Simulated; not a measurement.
## Ta26N27: geometry relaxation (part 1 of 3)

System: Ta26N27 (defect cell, 53 atoms in the cell).
Method: DFT PBE, scalar-relativistic, plane waves, PAW, spin-polarised.

The structure derives from an entry of the Crystallography Open Database.

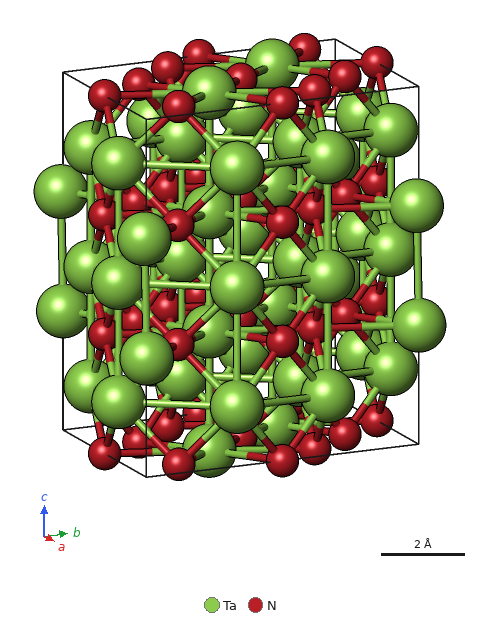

The structure as given in the input (ball-and-stick view of the cell of the calculation, seen slightly off an axis). An atom can appear more than once, as a periodic image.

## The input
```yaml
crystal:
  lattice:
    - [7.7865, 4.495538, 0.0]
    - [-7.7865, 4.495538, 0.0]
    - [0.0, 0.0, 8.724]
  atoms:
    - { symbol: Ta, position: [0.0033227397, 0.0005661268, 0.3328532036] }
    - { symbol: Ta, position: [0.0034351023, -0.0084351208, 0.6676175311] }
    - { symbol: Ta, position: [0.333333, 0.666667, 0.0] }
    - { symbol: Ta, position: [0.333333, 0.666667, 0.333333] }
    - { symbol: Ta, position: [0.333333, 0.666667, 0.666667] }
    - { symbol: Ta, position: [0.666667, 0.333333, 0.0] }
    - { symbol: Ta, position: [0.666667, 0.333333, 0.333333] }
    - { symbol: Ta, position: [0.666667, 0.333333, 0.666667] }
    - { symbol: Ta, position: [0.333333, 0.333333, 0.166667] }
    - { symbol: Ta, position: [0.333333, 0.333333, 0.5] }
    - { symbol: Ta, position: [0.333333, 0.333333, 0.833333] }
    - { symbol: Ta, position: [0.666667, 0.0, 0.166667] }
    - { symbol: Ta, position: [0.666667, 0.0, 0.5] }
    - { symbol: Ta, position: [0.666667, 0.0, 0.833333] }
    - { symbol: Ta, position: [0.0, 0.666667, 0.166667] }
    - { symbol: Ta, position: [0.0, 0.666667, 0.5] }
    - { symbol: Ta, position: [0.0, 0.666667, 0.833333] }
    - { symbol: Ta, position: [0.333333, 1.0, 0.166667] }
    - { symbol: Ta, position: [0.333333, 1.0, 0.5] }
    - { symbol: Ta, position: [0.333333, 1.0, 0.833333] }
    - { symbol: Ta, position: [0.666667, 0.666667, 0.166667] }
    - { symbol: Ta, position: [0.666667, 0.666667, 0.5] }
    - { symbol: Ta, position: [0.666667, 0.666667, 0.833333] }
    - { symbol: Ta, position: [0.0, 0.333333, 0.166667] }
    - { symbol: Ta, position: [0.0, 0.333333, 0.5] }
    - { symbol: Ta, position: [0.0, 0.333333, 0.833333] }
    - { symbol: "N", position: [0.1689733773, 0.8355132433, 0.0081361279], spin: 0.5 }
    - { symbol: "N", position: [0.166667, 0.833333, 0.333333] }
    - { symbol: "N", position: [0.166667, 0.833333, 0.666667] }
    - { symbol: "N", position: [0.5, 0.5, 0.0] }
    - { symbol: "N", position: [0.5, 0.5, 0.333333] }
    - { symbol: "N", position: [0.5, 0.5, 0.666667] }
    - { symbol: "N", position: [0.8377839983, 0.1685753067, -0.0008808223], spin: 0.5 }
    - { symbol: "N", position: [0.833333, 0.166667, 0.333333] }
    - { symbol: "N", position: [0.833333, 0.166667, 0.666667] }
    - { symbol: "N", position: [0.3412714515, 0.1743418448, -0.0046271531], spin: 0.5 }
    - { symbol: "N", position: [0.333333, 0.166667, 0.333333] }
    - { symbol: "N", position: [0.333333, 0.166667, 0.666667] }
    - { symbol: "N", position: [0.6639515814, 0.8323289363, -0.001281783], spin: 0.5 }
    - { symbol: "N", position: [0.666667, 0.833333, 0.333333] }
    - { symbol: "N", position: [0.666667, 0.833333, 0.666667] }
    - { symbol: "N", position: [0.0, 0.5, 0.0] }
    - { symbol: "N", position: [0.0, 0.5, 0.333333] }
    - { symbol: "N", position: [0.0, 0.5, 0.666667] }
    - { symbol: "N", position: [0.1666695651, 0.3339774217, 0.0030037457], spin: 0.5 }
    - { symbol: "N", position: [0.166667, 0.333333, 0.333333] }
    - { symbol: "N", position: [0.166667, 0.333333, 0.666667] }
    - { symbol: "N", position: [0.5, 0.0, 0.0] }
    - { symbol: "N", position: [0.5, 0.0, 0.333333] }
    - { symbol: "N", position: [0.5, 0.0, 0.666667] }
    - { symbol: "N", position: [0.835255482, 0.6688499631, -0.0036439313], spin: 0.5 }
    - { symbol: "N", position: [0.833333, 0.666667, 0.333333] }
    - { symbol: "N", position: [0.833333, 0.666667, 0.666667] }
magnetization:
  spin_polarized: true
basis:
  ecutwfc: 420
  fft_grid_basis: typed
kpoints:
  mp_grid: { grid: [3, 3, 2] }
hamiltonian:
  xc: pbe
  pseudopotentials: { kind: paw }
scf:
  occupations: { method: gaussian, width: 0.05 }
output:
  forces: true
  stress: false
  eigenvalues: false
  bader: false
  write_density: false
  volumetric_format: npy
  populations: true
relax:
  adjacent_minimum: "off"
  max_steps: 30
  f_tol: 0.05
```

Launched with:
```bash
dft run input.yaml --threads 8 --pin off --max-ram 16384MiB --backend cpu --events-out ev --progress --plain --runs-dir out
```

## The program's output
```
settings of this run that can trade accuracy for cost: output.eigenvalues: false. Do not mix this run's numbers with those of runs without the same settings; the input reference describes each key
Engine: dft, x86_64-unknown-linux-gnu
Pseudopotentials: kind: paw
Pseudopotential: Ta, paw, valence charge 13, recommended cutoff 420 eV (normal), Ta.paw
Pseudopotential: N, paw, valence charge 5, recommended cutoff 420 eV (normal), N.paw
Functional definition: PBE
  parameter kappa = 0.804
  parameter beta = 0.06672455060314922
  exchange = pbe_x(kappa = kappa, mu = beta*pi^2/3)
  correlation = pbe_c(beta = beta)
Crystal: 53 atoms, lattice volume = 610.759 Å³
Basis set: ecut = 420 eV, 11873 PW (Γ), exchange–correlation on 128×128×120 points (8 copies of the dense FFT grid, shifted against one another)
Bands: 291, of which v1, the nominal top of the filled ones, is band 237 counted from 1 (236 counted from 0)
Symmetry: 1 space group operations
Space group: P1 (ITA 1), of the structure as read, at distance tolerance 8.5e-5 Å
Magnetic group: BNS 1.1 (UNI 1), of the structure as read, at distance tolerance 8.5e-5 Å
k-points: 10 of 18 (time reversal used)
Non-local potential: Ta, projectors of the file, l = 0: 3, l = 1: 2, l = 2: 2, l = 3: 1
Non-local potential: N, projectors of the file, l = 0: 2, l = 1: 2, l = 2: 1
PAW form: soft (Blöchl's): semilocal exchange-correlation on the pseudo side does not see the compensation charge
PAW one-centre angular grid: Ta, 590 points (default); XC on 64 Gauss nodes
PAW one-centre angular grid: N, 110 points (default); XC on 64 Gauss nodes
Initial density: superposition of atomic densities (chi_scale 0.1, normalization cell, long waves kept (reshape's long-wave potential 0.18 eV rms))
Starting moments: Σ|m| = 3 μB on 6 of 53 sites
Initial wavefunctions: pseudopotential atomic-orbital guess
Functional: x = pbe(κ = 0.804, μ = 0.2195149727645171), c = pbe(β = 0.06672455060314922)
SCF iter   1: F=—  HF=-268631.255939 eV  |F-HF|=—  |Δ(HF+E_count)|=         —  Δρ=4.25e-2 (↑4.25e-2 ↓4.07e-2)  dr2=9.01e1  dr2_m=4.10e-1  M=0.568 μB ∫|m|=1.078 μB  β_m=0.30  ethr=3.10e-3  ⟨swp⟩=6.6  Hψ=21881  notcnv=0  defer=345
Mixer restart at iter 1: flushing history
preconditioner: auto → Kerker (q_TF=auto, 2.615 Å⁻¹)  [metal: Δε(μ)=0.014 eV  Ē_g=9.552 eV  σ=0.050 eV  W_gap=0.16  n_scr=198 (ndim 8)  ℏωp=24.5 eV  f_vac=0.005  D(μ)=16.96/eV (n_scr^D=108)]
spin=Collinear: Kerker preconditioning applied to the charge; magnetization (m = ρ↑ − ρ↓) channel mixes plain (no charge-response kernel on spin).
SCF iter   2: F=—  HF=-268630.625518 eV  |F-HF|=—  |Δ(HF+E_count)|=   6.30e-1  Δρ=2.59e-2 (↑2.57e-2 ↓2.59e-2)  dr2=2.86e1  dr2_m=2.78e-1  M=0.166 μB ∫|m|=0.799 μB  β_m=0.49  ethr=3.10e-3  ⟨swp⟩=2.0  Hψ=8987  notcnv=0  defer=892
SCF iter   3: F=—  HF=-268640.737744 eV  |F-HF|=—  |Δ(HF+E_count)|=    1.01e1  Δρ=1.15e-2 (↑9.47e-3 ↓1.15e-2)  dr2=3.33e0  dr2_m=5.06e-2  M=0.092 μB ∫|m|=0.388 μB  β_m=0.71  ethr=3.10e-3  ⟨swp⟩=2.1  Hψ=8122  notcnv=0  defer=892
SCF iter   4: F=—  HF=-268642.752446 eV  |F-HF|=—  |Δ(HF+E_count)|=    2.01e0  Δρ=3.60e-3 (↑3.60e-3 ↓3.31e-3)  dr2=4.08e-1  dr2_m=1.21e-3  M=0.040 μB ∫|m|=0.143 μB  β_m=0.73  ethr=7.04e-4  ⟨swp⟩=2.9  Hψ=9351  notcnv=0  defer=908
SCF iter   5: F=—  HF=-268642.778138 eV  |F-HF|=—  |Δ(HF+E_count)|=   2.57e-2  Δρ=1.40e-3 (↑1.40e-3 ↓1.31e-3)  dr2=1.19e-1  dr2_m=2.24e-4  M=0.040 μB ∫|m|=0.092 μB  β_m=0.83  ethr=8.63e-5  ⟨swp⟩=2.0  Hψ=7764  notcnv=0  defer=908
SCF iter   6: F=—  HF=-268642.805454 eV  |F-HF|=—  |Δ(HF+E_count)|=         —  Δρ=7.62e-4 (↑7.62e-4 ↓7.38e-4)  dr2=6.03e-2  dr2_m=2.66e-5  M=0.021 μB ∫|m|=0.044 μB  β_m=0.83  ethr=2.52e-5  ⟨swp⟩=2.0  Hψ=7766  notcnv=0  defer=908
Mixer restart at iter 6: flushing history
SCF iter   7: F=—  HF=-268642.803298 eV  |F-HF|=—  |Δ(HF+E_count)|=   2.16e-3  Δρ=5.21e-4 (↑5.05e-4 ↓5.21e-4)  dr2=2.61e-2  dr2_m=6.32e-6  M=0.019 μB ∫|m|=0.030 μB  β_m=0.92  ethr=1.27e-5  ⟨swp⟩=2.0  Hψ=6632  notcnv=0  defer=908
SCF iter   8: F=—  HF=-268642.803354 eV  |F-HF|=—  |Δ(HF+E_count)|=   5.57e-5  Δρ=4.13e-4 (↑4.13e-4 ↓4.08e-4)  dr2=1.92e-2  dr2_m=1.70e-6  M=0.016 μB ∫|m|=0.023 μB  β_m=0.93  ethr=5.51e-6  ⟨swp⟩=2.0  Hψ=7706  notcnv=0  defer=908
SCF iter   9: F=—  HF=-268642.804645 eV  |F-HF|=—  |Δ(HF+E_count)|=   1.29e-3  Δρ=3.26e-4 (↑3.26e-4 ↓3.25e-4)  dr2=1.07e-2  dr2_m=2.75e-7  M=0.010 μB ∫|m|=0.012 μB  β_m=0.74  ethr=4.06e-6  ⟨swp⟩=2.0  Hψ=7763  notcnv=0  defer=908
SCF iter  10: F=—  HF=-268642.804443 eV  |F-HF|=—  |Δ(HF+E_count)|=   2.02e-4  Δρ=8.96e-5 (↑8.96e-5 ↓7.83e-5)  dr2=2.80e-4  dr2_m=1.15e-6  M=0.008 μB ∫|m|=0.012 μB  β_m=0.87  ethr=2.26e-6  ⟨swp⟩=2.0  Hψ=7368  notcnv=0  defer=908
SCF iter  11: F=—  HF=-268642.804646 eV  |F-HF|=—  |Δ(HF+E_count)|=   2.03e-4  Δρ=3.77e-5 (↑3.23e-5 ↓3.77e-5)  dr2=7.28e-5  dr2_m=2.18e-7  M=0.006 μB ∫|m|=0.008 μB  β_m=0.83  ethr=5.92e-8  ⟨swp⟩=2.8  Hψ=8831  notcnv=0  defer=908
SCF iter  12: F=-268642.804658 eV  HF=-268642.804659 eV  |F-HF|=6.38e-7  |Δ(HF+E_count)|=   1.31e-5  Δρ=1.26e-5 (↑1.26e-5 ↓1.23e-5)  dr2=3.93e-6  dr2_m=4.84e-8  M=0.005 μB ∫|m|=0.006 μB  ethr=1.32e-8  ⟨swp⟩=2.0  Hψ=17339  notcnv=0
WARN: the starting moments were not kept: the SCF closed with an absolute magnetisation of 5.5e-3 μB, where they sum to 3 μB in size (6 sites). That is at most 0.1 of that sum. Measured as dr2_m measures the in/out step, that magnetisation stands 8.8e-7 eV from none, at or under the dr2_threshold of 6.3e-5 eV: it is no larger than a step whose dr2_m would equal this threshold. The system may hold no moment; this SCF shows only that its start led to no more than that. To try another start: raise the starting moments (crystal.atoms[].spin, magnetization.per_species, magnetization.initial_magnetization, or on a non-collinear deck that types none of these the spinor_matrix: blocks that start its atoms; where the total moment is fixed, keep their sum and leave initial_magnetization as it is; typed ones take the place of any that the run laid by itself, positive ones on a crystal's lanthanoids without a Hubbard term where scf.initial_density.shell_occupations: [] is typed) or, if the notice of its spin-set hold's release reads "site moments contracting" or "site moments show no strong build", lengthen the hold (scf.mixing.spin_hold: { on: { confirm: 4 } }). Each may lead to a state that holds a moment. A second SCF, from the converged charge density, with the starting moments and any scf.initial_density.shell_occupations laid on it anew, would have followed, and was not run: the deck does not ask for one (magnetization.retry_lost_moments is false, the default). To let it run, set magnetization.retry_lost_moments: true and run the deck again, where that key's refused combinations let it; where memory then withholds it, that run's warning says so.
SCF 1 converged in 12 iterations: F = -268642.804658 eV  dr2 = 3.93e-6
  greatest PAW one-centre occupation: 0.999 electrons in one spin orbital (limit 2), on the Ta atom at site 23 (counted from 0), in its partial waves of l = 0
relax step   1: F+E_penalty+E_count = -268642.80465830 eV  Δ(F+E_penalty+E_count) = +0.000e0 eV  max|allowed force component| = 1.943e0 eV/Å  Δτ_max = 0.0000 Å  (12 SCF iters, dr2 threshold 6.25e-5 eV, accepted)
Initial density: handed on by an earlier stage of this run
Starting moments: Σ|m| = 3 μB on 6 of 53 sites; this step starts from the density that it was given
Initial wavefunctions: those handed on with the density
iter 1 solved again at ethr=7.25e-4 eV; its pass at ethr=3.10e-3 eV (dr2=3.43e0 eV) is discarded
SCF iter   1: F=—  HF=-268644.365809 eV  |F-HF|=—  |Δ(HF+E_count)|=         —  Δρ=5.64e-3 (↑5.28e-3 ↓5.64e-3)  dr2=3.45e0  dr2_m=8.63e-3  M=0.007 μB ∫|m|=0.066 μB  β_m=0.30  ethr=7.25e-4  ⟨swp⟩=1.1  Hψ=18492  notcnv=0  defer=814
preconditioner: auto → Resta (q_TF=auto, 2.615 Å⁻¹)  ε∞=7.8  [insulator: Δε(μ)=0.069 eV  Ē_g=9.356 eV  σ=0.050 eV  W_gap=0.52  n_scr=198 (ndim 8)  ℏωp=24.5 eV  f_vac=0.011  D(μ)=7.48/eV (n_scr^D=28)  ε∞_Penn≈7.8]
spin=Collinear: Resta preconditioning applied to the charge; magnetization (m = ρ↑ − ρ↓) channel mixes plain (no charge-response kernel on spin).
SCF iter   2: F=—  HF=-268644.069229 eV  |F-HF|=—  |Δ(HF+E_count)|=   2.97e-1  Δρ=3.47e-3 (↑3.16e-3 ↓3.47e-3)  dr2=6.13e-1  dr2_m=4.85e-3  M=0.006 μB ∫|m|=0.050 μB  β_m=0.40  ethr=7.25e-4  ⟨swp⟩=2.0  Hψ=6388  notcnv=0  defer=909
SCF iter   3: F=—  HF=-268643.978105 eV  |F-HF|=—  |Δ(HF+E_count)|=   9.11e-2  Δρ=1.74e-3 (↑1.61e-3 ↓1.74e-3)  dr2=1.03e-1  dr2_m=1.42e-3  M=0.004 μB ∫|m|=0.027 μB  β_m=0.55  ethr=1.29e-4  ⟨swp⟩=2.0  Hψ=8558  notcnv=0  defer=918
SCF iter   4: F=—  HF=-268643.957412 eV  |F-HF|=—  |Δ(HF+E_count)|=   2.07e-2  Δρ=4.50e-4 (↑4.50e-4 ↓4.34e-4)  dr2=7.93e-3  dr2_m=7.03e-5  M=0.001 μB ∫|m|=0.007 μB  β_m=0.57  ethr=2.18e-5  ⟨swp⟩=2.8  Hψ=10360  notcnv=0  defer=918
SCF iter   5: F=—  HF=-268643.956632 eV  |F-HF|=—  |Δ(HF+E_count)|=   7.80e-4  Δρ=1.74e-4 (↑1.74e-4 ↓1.64e-4)  dr2=9.39e-4  dr2_m=2.14e-6  M=0.000 μB ∫|m|=0.002 μB  β_m=0.70  ethr=1.68e-6  ⟨swp⟩=2.0  Hψ=8540  notcnv=0  defer=921
SCF iter   6: F=—  HF=-268643.956798 eV  |F-HF|=—  |Δ(HF+E_count)|=   1.65e-4  Δρ=9.82e-5 (↑9.82e-5 ↓9.75e-5)  dr2=8.68e-4  dr2_m=1.35e-7  M=0.000 μB ∫|m|=0.001 μB  β_m=0.68  ethr=1.99e-7  ⟨swp⟩=2.0  Hψ=8676  notcnv=0  defer=921
SCF iter   7: F=—  HF=-268643.956802 eV  |F-HF|=—  |Δ(HF+E_count)|=   4.28e-6  Δρ=4.38e-5 (↑4.38e-5 ↓4.36e-5)  dr2=2.04e-4  dr2_m=8.53e-8  M=0.000 μB ∫|m|=0.000 μB  β_m=0.62  ethr=1.84e-7  ⟨swp⟩=2.0  Hψ=6446  notcnv=0  defer=921
SCF iter   8: F=-268643.956817 eV  HF=-268643.956803 eV  |F-HF|=1.32e-5  |Δ(HF+E_count)|=   1.57e-6  Δρ=1.75e-5 (↑1.75e-5 ↓1.65e-5)  dr2=1.31e-5  dr2_m=4.38e-8  M=-0.000 μB ∫|m|=0.000 μB  ethr=2.11e-8  ⟨swp⟩=2.0  Hψ=14956  notcnv=0
the starting moments were not kept: the SCF closed with an absolute magnetisation of 2.1e-4 μB, where they sum to 3 μB in size (6 sites). That is at most 0.1 of that sum. Measured as dr2_m measures the in/out step, that magnetisation stands 2.2e-9 eV from none, at or under the dr2_threshold of 1.0e-4 eV: it is no larger than a step whose dr2_m would equal this threshold.
SCF 2 converged in 8 iterations: F = -268643.956817 eV  dr2 = 1.31e-5
  greatest PAW one-centre occupation: 0.999 electrons in one spin orbital (limit 2), on the Ta atom at site 14 (counted from 0), in its partial waves of l = 0
relax step   2: F+E_penalty+E_count = -268643.95681657 eV  Δ(F+E_penalty+E_count) = -1.152e0 eV  max|allowed force component| = 6.785e-1 eV/Å  Δτ_max = 0.1951 Å  (8 SCF iters, dr2 threshold 1.00e-4 eV, accepted)
[... from here on the SCF iterations and repeated set-up lines of each step are left out, up to the last step ...]
SCF 3 converged in 8 iterations: F = -268644.197162 eV  dr2 = 5.50e-6
relax step   3: F+E_penalty+E_count = -268644.19716161 eV  Δ(F+E_penalty+E_count) = -2.403e-1 eV  max|allowed force component| = 3.052e0 eV/Å  Δτ_max = 0.2000 Å  (8 SCF iters, dr2 threshold 2.88e-5 eV, accepted)
SCF 4 converged in 8 iterations: F = -268645.610162 eV  dr2 = 2.32e-5
relax step   4: F+E_penalty+E_count = -268645.61016178 eV  Δ(F+E_penalty+E_count) = -1.413e0 eV  max|allowed force component| = 1.828e0 eV/Å  Δτ_max = 0.2000 Å  (8 SCF iters, dr2 threshold 1.00e-4 eV, accepted)
SCF 5 converged in 7 iterations: F = -268646.906210 eV  dr2 = 5.66e-5
```

The run behind this (53 atoms in its input) took 23 min of wall time on 8 threads of Intel Xeon at 2.5 GHz (Skylake/Cascade Lake), with a peak memory of 7 GiB. The host was shared, so the time is rough. The program was a development build.
